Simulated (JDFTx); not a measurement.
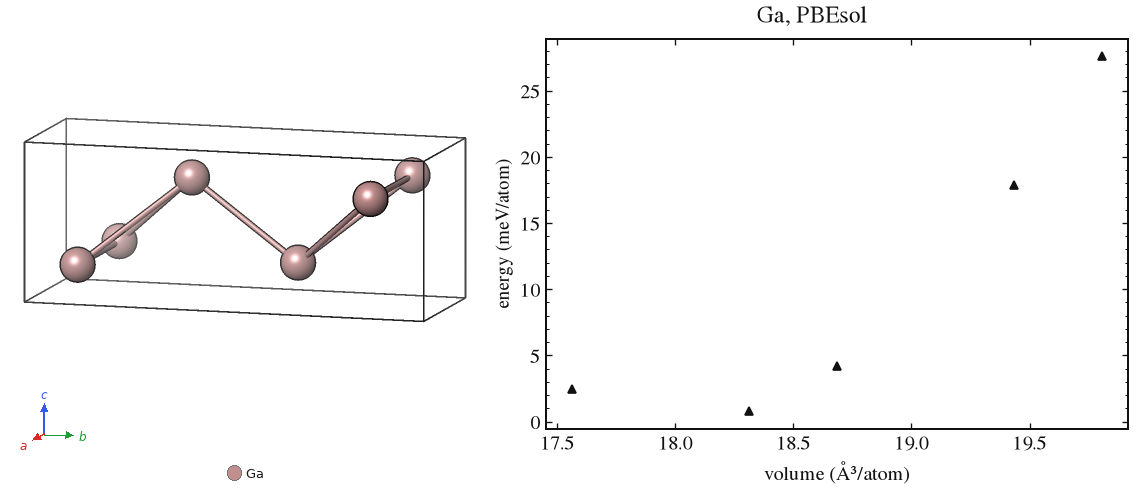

Plotted: energy against volume for Ga, space group Cmcm (No. 63). The conventional cell is drawn beside the plot.

Cell as given: a = 4.316 Å, b = 4.316 Å, c = 3.170 Å, α = 90.00°, β = 90.00°, γ = 140.74°; 2 atoms.

Computed with JDFTx 1.7.0 (patched build): plane-wave DFT, no spin polarisation; energies at scaled volumes of the given cell, shape and fractions fixed, counted from the fit's minimum, third-order Birch-Murnaghan fit. Level: PBEsol.

k mesh 10×10×8; occupations Fermi–Dirac; smearing width 0.05 eV; potentials PseudoDojo SR PBEsol 0.4.1 standard; wave cutoff 1088 eV; density cutoff 8708 eV.

The points at volume 17.94 Å³/atom and 19.06 Å³/atom are left out of the plot. What values does the calculation give there?

```tsv
volume (Å³/atom)	energy (meV/atom)
17.94	0.10
19.06	10.00
```

Caveats: shape and atomic fractions are frozen while scaling, which makes layered, chain and framework solids too stiff.
